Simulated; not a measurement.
# BaTe: reading a Seebeck plot

BaTe, cubic, space group Pm3̄m (No. 221), with a = 4.115 Å. Bands from the unnamed code (LDA, 16 × 16 × 16 k-points) were interpolated to a fine mesh. The curves assume rigid bands and one relaxation time τ for all carriers.

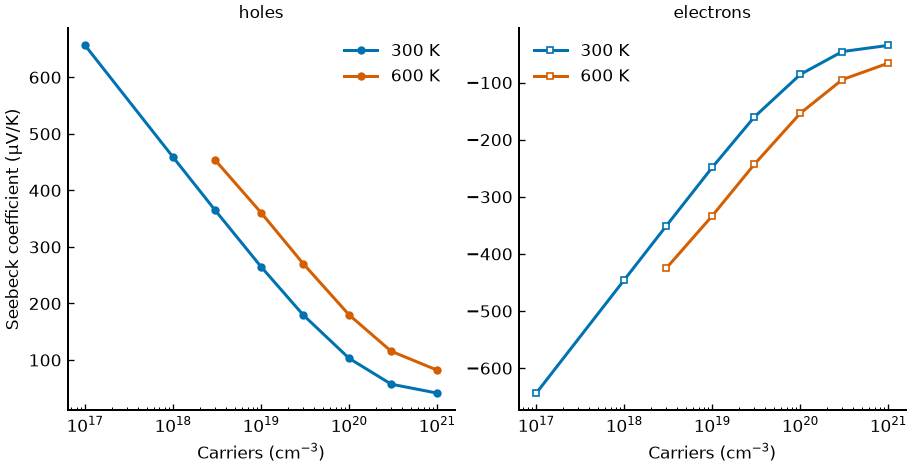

**Which carriers give the larger |S| at 300 K and 10²⁰ cm⁻³?** Holes: 103 µV/K against 86 µV/K.

**What is S of electrons at 10¹⁹ cm⁻³ and 300 K?** About −248 µV/K.

**What does heating to 600 K do to it?** |S| rises to 333 µV/K.

**Why does |S| fall with doping?** More carriers bring the Fermi level closer to the band of the electrons or into it, so that each carries less energy relative to the Fermi level.

Hot, lightly doped points are missing where electrons and holes conduct together: their S depends on the gap, and LDA tends to make it too small. Spin–orbit coupling is left out; it would split the bands at the edges, which can change the curves for holes most. This is not the usual form of BaTe, which has the space group Fm3̄m.

Values given without a source come from calculations.

Measured cost of this study's runs, whether or not they are used above (unnamed code, LDA, BaTe, 2 atoms, cutoff 420 eV), all on 2 threads of Arm Neoverse V1, shared host:

| run | k-mesh | dense mesh | runs | wall time |
| --- | --- | --- | --- | --- |
| SCF | 4×4×4 | – | 1 | 1.2 s |
| cell relaxation | 6×6×6 | – | 1 | 5.8 s |
| SCF | 6×6×6 | – | 1 | 11 s |
| cell relaxation | 10×10×10 | – | 2 | 5.6 to 7.8 s each |
| SCF | 10×10×10 | – | 1 | 3.1 s |
| SCF, dense-mesh levels and bands, from a saved state | 10×10×10 | 16×16×16 | 1 | 8.3 s |
| SCF and states at listed k-points, from a saved state | 10×10×10 | – | 1 | 9.1 s |
